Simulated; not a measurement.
**Si₂O (triplet): wB97M-V, B2PLYP over vertical spin and charge gaps, def2-QZVPP**

Aim: run Si₂O (triplet) with these functionals over vertical spin and charge gaps, and hold them against the top wave-function level at the same points.

Method: def2-QZVPP, all electrons in the functionals, frozen cores in the correlation of double hybrids and RPA; program: unnamed code, Gaussian basis.

The runs, in order: wB97M-V, B2PLYP, at charge 0, triplet; charge 0, singlet; charge 0, quintet; charge 1, doublet; charge 1, quartet.

2 further runs of the same task are left out: 2 set aside as unsound or not needed.

## Step 1: The system

The geometry is a PBE0/def2-TZVP stationary point (not a proven minimum).

3 atoms, charge 0, spin multiplicity 3.

Atoms are counted from 1 here; the program's logs count them from 0.

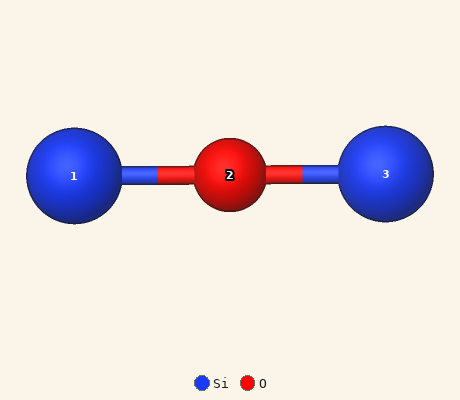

The geometry (silicon blue, oxygen red); atoms are numbered from 1 in the order of the file.

Coordinates:

```
Si    0.0000    0.0000    1.6381
O     0.0000    0.0000    0.0000
Si    0.0000    0.0000   -1.6381
```

No dispersion term is added; wB97M-V holds VV10 nonlocal correlation.

The geometry shown and the zero of energy belong to the point charge 0, triplet. The yardstick, UCCSD(T), and other wave-function levels (R restricted, U unrestricted, valence and pair active spaces) come from earlier runs.

## Step 2: wB97M-V, charge 0, triplet

Contents of in.yaml:

```yaml
crystal:
  periodic: [false, false, false]
  atoms:
    - {symbol: Si, position_ang: [0.000000, 0.000000, 1.638100]}
    - {symbol: O, position_ang: [0.000000, 0.000000, 0.000000]}
    - {symbol: Si, position_ang: [0.000000, 0.000000, -1.638100]}
basis:
  gaussian: {orbitals: "def2-QZVPP.json"}
magnetization: {spin_polarized: true, initial_magnetization: 2}
hamiltonian: {xc: {name: wB97M-V}}
output: {orbitals: {seedname: orbitals}}
```

Launch:

```sh
$ dft run in.yaml --threads 1 --pin off --events-out ev --progress --plain --max-ram 2393MiB
```

Output:

```text
Functional definition: wB97M-V
  name "wB97M-V"
  cite "Mardirossian & Head-Gordon, J. Chem. Phys. 144, 214110 (2016) doi:10.1063/1.4952647"
  cite "Becke, J. Chem. Phys. 107, 8554 (1997) doi:10.1063/1.475007"
  cite "Vydrov & Van Voorhis, J. Chem. Phys. 133, 244103 (2010) doi:10.1063/1.3521275"
  # Of w^i u^j: cxij and so on, Table III.
  parameter omega = 0.3/bohr
  parameter cx = 0.15
  parameter cx01 = 1.007
  parameter cx10 = 0.259
  parameter css00 = 0.443
  parameter css04 = -1.437
  parameter css10 = -4.535
  parameter css20 = -3.390
  parameter css43 = 4.278
  parameter cos00 = 1.000
  parameter cos10 = 1.358
  parameter cos20 = 2.924
  parameter cos21 = -8.812
  parameter cos60 = -1.390
  parameter cos61 = 9.142
  parameter b = 6.0
  parameter c = 0.01
  gx(w, u) = 1 - cx + cx01*u + cx10*w
  gss(w, u) = css00 + css04*u^4 + css10*w + css20*w^2 + css43*w^4*u^3
  gos(w, u) = cos00 + cos10*w + (cos20 + cos21*u)*w^2 + (cos60 + cos61*u)*w^6
  exchange = spin_sum(e_x_unif_sr(omega)*gx(b97_w, b97_u_x)) + cx*exact_x_sr(omega) + exact_x_lr(omega)
  correlation = spin_sum(e_c_pw_mod_same_spin*gss(b97_w, b97_u_same))
      + integral(e_c_pw_mod_opposite_spin*gos(b97_w_opposite, b97_u_opposite)) + vv10(b, c)
884 factors; their error is unknown
171 factors; integrals over basis functions are off by at most 6.5e-5 eV
mean field evaluation 1: about -17796.3915 eV, gradient 3.6e1 eV
mean field evaluation 2: about -17790.2796 eV, gradient 5.5e1 eV
mean field evaluation 4: about -17800.6702 eV, gradient 7.1e-1 eV
mean field evaluation 8: about -17800.6793 eV, gradient 2.6e-2 eV
mean field evaluation 16: about -17800.6847 eV, gradient 6.9e-5 eV
mean field evaluation 32: about -17800.8561 eV, gradient 1.6e-5 eV
mean field -17800.85606607 eV, -654.1693945744 hartree, gradient 1.6e-5 eV, S^2 2.006547; 6 other end points of the search recorded, 0 dependent functions left out
reference -17800.85610276 eV, -654.1693959228 hartree; 19, 17 occupied and 178, 180 virtual orbitals, 884 factors
Total energy: -17800.85610276 eV, -654.1693959228 hartree
```

Wall time 2 min (1 thread of Arm Neoverse V1, shared host); peak memory 0.81 GiB.

From the report: ⟨S²⟩ of the determinant 2.007 (pure triplet: 2.00).

## Step 3: wB97M-V, charge 0, singlet

Edit in.yaml of step 2 so:

```diff
@@ -8,3 +8,3 @@
   gaussian: {orbitals: "def2-QZVPP.json"}
-magnetization: {spin_polarized: true, initial_magnetization: 2}
+magnetization: {spin_polarized: true, initial_magnetization: 0}
 hamiltonian: {xc: {name: wB97M-V}}
```

Same command.

Output:

```text
Functional definition: wB97M-V
  name "wB97M-V"
  cite "Mardirossian & Head-Gordon, J. Chem. Phys. 144, 214110 (2016) doi:10.1063/1.4952647"
  cite "Becke, J. Chem. Phys. 107, 8554 (1997) doi:10.1063/1.475007"
  cite "Vydrov & Van Voorhis, J. Chem. Phys. 133, 244103 (2010) doi:10.1063/1.3521275"
  # Of w^i u^j: cxij and so on, Table III.
  parameter omega = 0.3/bohr
  parameter cx = 0.15
  parameter cx01 = 1.007
  parameter cx10 = 0.259
  parameter css00 = 0.443
  parameter css04 = -1.437
  parameter css10 = -4.535
  parameter css20 = -3.390
  parameter css43 = 4.278
  parameter cos00 = 1.000
  parameter cos10 = 1.358
  parameter cos20 = 2.924
  parameter cos21 = -8.812
  parameter cos60 = -1.390
  parameter cos61 = 9.142
  parameter b = 6.0
  parameter c = 0.01
  gx(w, u) = 1 - cx + cx01*u + cx10*w
  gss(w, u) = css00 + css04*u^4 + css10*w + css20*w^2 + css43*w^4*u^3
  gos(w, u) = cos00 + cos10*w + (cos20 + cos21*u)*w^2 + (cos60 + cos61*u)*w^6
  exchange = spin_sum(e_x_unif_sr(omega)*gx(b97_w, b97_u_x)) + cx*exact_x_sr(omega) + exact_x_lr(omega)
  correlation = spin_sum(e_c_pw_mod_same_spin*gss(b97_w, b97_u_same))
      + integral(e_c_pw_mod_opposite_spin*gos(b97_w_opposite, b97_u_opposite)) + vv10(b, c)
884 factors; their error is unknown
171 factors; integrals over basis functions are off by at most 6.5e-5 eV
mean field evaluation 1: about -17795.8649 eV, gradient 3.6e1 eV
mean field evaluation 2: about -17789.7044 eV, gradient 5.5e1 eV
mean field evaluation 4: about -17800.1109 eV, gradient 4.8e-1 eV
mean field evaluation 8: about -17800.1187 eV, gradient 4.5e-2 eV
mean field evaluation 16: about -17800.2588 eV, gradient 9.4e-1 eV
mean field evaluation 32: about -17800.7937 eV, gradient 1.3e-5 eV
mean field evaluation 64: about -17800.7058 eV, gradient 2.6e-1 eV
mean field -17800.79369804 eV, -654.1671025916 hartree, gradient 4.3e-6 eV, S^2 1.003644; 7 other end points of the search recorded, 0 dependent functions left out
reference -17800.79373492 eV, -654.1671039471 hartree; 18, 18 occupied and 179, 179 virtual orbitals, 884 factors
Total energy: -17800.79373492 eV, -654.1671039471 hartree
```

Run time: 2.9 min. Hardware: 1 thread of Arm Neoverse V1, shared host; peak memory 0.81 GiB.

From the report: ⟨S²⟩ of the determinant 1.004 (pure singlet: 0.00). The determinant is far from a pure spin state, so its energy mixes those of several spin states (harmless only where they are near-degenerate, as at dissociation).

From charge 0, triplet: +6.0 kJ/mol.

## Step 4: wB97M-V, charge 0, quintet

Edit in.yaml of step 3 so:

```diff
@@ -8,3 +8,3 @@
   gaussian: {orbitals: "def2-QZVPP.json"}
-magnetization: {spin_polarized: true, initial_magnetization: 0}
+magnetization: {spin_polarized: true, initial_magnetization: 4}
 hamiltonian: {xc: {name: wB97M-V}}
```

Same command.

Output:

```text
Functional definition: wB97M-V
  name "wB97M-V"
  cite "Mardirossian & Head-Gordon, J. Chem. Phys. 144, 214110 (2016) doi:10.1063/1.4952647"
  cite "Becke, J. Chem. Phys. 107, 8554 (1997) doi:10.1063/1.475007"
  cite "Vydrov & Van Voorhis, J. Chem. Phys. 133, 244103 (2010) doi:10.1063/1.3521275"
  # Of w^i u^j: cxij and so on, Table III.
  parameter omega = 0.3/bohr
  parameter cx = 0.15
  parameter cx01 = 1.007
  parameter cx10 = 0.259
  parameter css00 = 0.443
  parameter css04 = -1.437
  parameter css10 = -4.535
  parameter css20 = -3.390
  parameter css43 = 4.278
  parameter cos00 = 1.000
  parameter cos10 = 1.358
  parameter cos20 = 2.924
  parameter cos21 = -8.812
  parameter cos60 = -1.390
  parameter cos61 = 9.142
  parameter b = 6.0
  parameter c = 0.01
  gx(w, u) = 1 - cx + cx01*u + cx10*w
  gss(w, u) = css00 + css04*u^4 + css10*w + css20*w^2 + css43*w^4*u^3
  gos(w, u) = cos00 + cos10*w + (cos20 + cos21*u)*w^2 + (cos60 + cos61*u)*w^6
  exchange = spin_sum(e_x_unif_sr(omega)*gx(b97_w, b97_u_x)) + cx*exact_x_sr(omega) + exact_x_lr(omega)
  correlation = spin_sum(e_c_pw_mod_same_spin*gss(b97_w, b97_u_same))
      + integral(e_c_pw_mod_opposite_spin*gos(b97_w_opposite, b97_u_opposite)) + vv10(b, c)
884 factors; their error is unknown
171 factors; integrals over basis functions are off by at most 6.5e-5 eV
mean field evaluation 1: about -17792.6522 eV, gradient 3.2e1 eV
mean field evaluation 2: about -17788.3521 eV, gradient 4.8e1 eV
mean field evaluation 4: about -17796.2472 eV, gradient 6.3e-1 eV
mean field evaluation 8: about -17796.2644 eV, gradient 2.3e-2 eV
mean field evaluation 16: about -17796.2644 eV, gradient 9.8e-5 eV
mean field evaluation 32: about -17796.1960 eV, gradient 2.3e0 eV
mean field -17796.83835682 eV, -654.0217464827 hartree, gradient 2.0e-5 eV, S^2 6.003187; 2 other end points of the search recorded, 0 dependent functions left out
reference -17796.83839224 eV, -654.0217477846 hartree; 20, 16 occupied and 177, 181 virtual orbitals, 884 factors
Total energy: -17796.83839224 eV, -654.0217477846 hartree
```

It took 61 s on 1 thread of Arm Neoverse V1, shared host; peak memory 0.66 GiB.

From the report: ⟨S²⟩ of the determinant 6.003 (pure quintet: 6.00).

From charge 0, triplet: +387.7 kJ/mol.

## Step 5: wB97M-V, charge 1, doublet

Edit in.yaml of step 4 so:

```diff
@@ -8,3 +8,4 @@
   gaussian: {orbitals: "def2-QZVPP.json"}
-magnetization: {spin_polarized: true, initial_magnetization: 4}
+total_charge: 1
+magnetization: {spin_polarized: true, initial_magnetization: 1}
 hamiltonian: {xc: {name: wB97M-V}}
```

Same command.

Output:

```text
Functional definition: wB97M-V
  name "wB97M-V"
  cite "Mardirossian & Head-Gordon, J. Chem. Phys. 144, 214110 (2016) doi:10.1063/1.4952647"
  cite "Becke, J. Chem. Phys. 107, 8554 (1997) doi:10.1063/1.475007"
  cite "Vydrov & Van Voorhis, J. Chem. Phys. 133, 244103 (2010) doi:10.1063/1.3521275"
  # Of w^i u^j: cxij and so on, Table III.
  parameter omega = 0.3/bohr
  parameter cx = 0.15
  parameter cx01 = 1.007
  parameter cx10 = 0.259
  parameter css00 = 0.443
  parameter css04 = -1.437
  parameter css10 = -4.535
  parameter css20 = -3.390
  parameter css43 = 4.278
  parameter cos00 = 1.000
  parameter cos10 = 1.358
  parameter cos20 = 2.924
  parameter cos21 = -8.812
  parameter cos60 = -1.390
  parameter cos61 = 9.142
  parameter b = 6.0
  parameter c = 0.01
  gx(w, u) = 1 - cx + cx01*u + cx10*w
  gss(w, u) = css00 + css04*u^4 + css10*w + css20*w^2 + css43*w^4*u^3
  gos(w, u) = cos00 + cos10*w + (cos20 + cos21*u)*w^2 + (cos60 + cos61*u)*w^6
  exchange = spin_sum(e_x_unif_sr(omega)*gx(b97_w, b97_u_x)) + cx*exact_x_sr(omega) + exact_x_lr(omega)
  correlation = spin_sum(e_c_pw_mod_same_spin*gss(b97_w, b97_u_same))
      + integral(e_c_pw_mod_opposite_spin*gos(b97_w_opposite, b97_u_opposite)) + vv10(b, c)
884 factors; their error is unknown
171 factors; integrals over basis functions are off by at most 6.5e-5 eV
mean field evaluation 1: about -17778.3551 eV, gradient 7.1e1 eV
mean field evaluation 2: about -17740.3925 eV, gradient 1.1e2 eV
mean field evaluation 4: about -17794.6150 eV, gradient 1.3e0 eV
mean field evaluation 8: about -17794.6290 eV, gradient 3.5e-2 eV
mean field evaluation 16: about -17794.6290 eV, gradient 4.7e-5 eV
mean field -17794.62903240 eV, -653.9405553080 hartree, gradient 4.6e-5 eV, S^2 0.757836; 2 other end points of the search recorded, 0 dependent functions left out
reference -17794.62907773 eV, -653.9405569736 hartree; 18, 17 occupied and 179, 180 virtual orbitals, 884 factors
Total energy: -17794.62907773 eV, -653.9405569736 hartree
```

Wall time 33 s (1 thread of Arm Neoverse V1, shared host); peak memory 0.59 GiB.

From the report: ⟨S²⟩ of the determinant 0.758 (pure doublet: 0.75).

From charge 0, triplet: +600.8 kJ/mol.

## Step 6: wB97M-V, charge 1, quartet

Edit in.yaml of step 5 so:

```diff
@@ -9,3 +9,3 @@
 total_charge: 1
-magnetization: {spin_polarized: true, initial_magnetization: 1}
+magnetization: {spin_polarized: true, initial_magnetization: 3}
 hamiltonian: {xc: {name: wB97M-V}}
```

Launched as before.

Output:

```text
Functional definition: wB97M-V
  name "wB97M-V"
  cite "Mardirossian & Head-Gordon, J. Chem. Phys. 144, 214110 (2016) doi:10.1063/1.4952647"
  cite "Becke, J. Chem. Phys. 107, 8554 (1997) doi:10.1063/1.475007"
  cite "Vydrov & Van Voorhis, J. Chem. Phys. 133, 244103 (2010) doi:10.1063/1.3521275"
  # Of w^i u^j: cxij and so on, Table III.
  parameter omega = 0.3/bohr
  parameter cx = 0.15
  parameter cx01 = 1.007
  parameter cx10 = 0.259
  parameter css00 = 0.443
  parameter css04 = -1.437
  parameter css10 = -4.535
  parameter css20 = -3.390
  parameter css43 = 4.278
  parameter cos00 = 1.000
  parameter cos10 = 1.358
  parameter cos20 = 2.924
  parameter cos21 = -8.812
  parameter cos60 = -1.390
  parameter cos61 = 9.142
  parameter b = 6.0
  parameter c = 0.01
  gx(w, u) = 1 - cx + cx01*u + cx10*w
  gss(w, u) = css00 + css04*u^4 + css10*w + css20*w^2 + css43*w^4*u^3
  gos(w, u) = cos00 + cos10*w + (cos20 + cos21*u)*w^2 + (cos60 + cos61*u)*w^6
  exchange = spin_sum(e_x_unif_sr(omega)*gx(b97_w, b97_u_x)) + cx*exact_x_sr(omega) + exact_x_lr(omega)
  correlation = spin_sum(e_c_pw_mod_same_spin*gss(b97_w, b97_u_same))
      + integral(e_c_pw_mod_opposite_spin*gos(b97_w_opposite, b97_u_opposite)) + vv10(b, c)
884 factors; their error is unknown
171 factors; integrals over basis functions are off by at most 6.5e-5 eV
mean field evaluation 1: about -17774.7677 eV, gradient 6.7e1 eV
mean field evaluation 2: about -17730.2088 eV, gradient 1.2e2 eV
mean field evaluation 4: about -17789.7963 eV, gradient 1.3e0 eV
mean field evaluation 8: about -17789.8075 eV, gradient 4.8e-2 eV
mean field evaluation 16: about -17789.8129 eV, gradient 2.3e-4 eV
mean field evaluation 32: about -17789.3824 eV, gradient 7.7e0 eV
mean field evaluation 64: about -17789.5773 eV, gradient 6.4e0 eV
mean field -17790.60023848 eV, -653.7924998621 hartree, gradient 1.1e-5 eV, S^2 3.755965; 5 other end points of the search recorded, 0 dependent functions left out
reference -17790.60028232 eV, -653.7925014732 hartree; 19, 16 occupied and 178, 181 virtual orbitals, 884 factors
Total energy: -17790.60028232 eV, -653.7925014732 hartree
```

Wall time 99 s (1 thread of Arm Neoverse V1, shared host); peak memory 0.64 GiB.

From the report: ⟨S²⟩ of the determinant 3.756 (pure quartet: 3.75).

From charge 0, triplet: +989.5 kJ/mol.

[end of part 1 of 2]
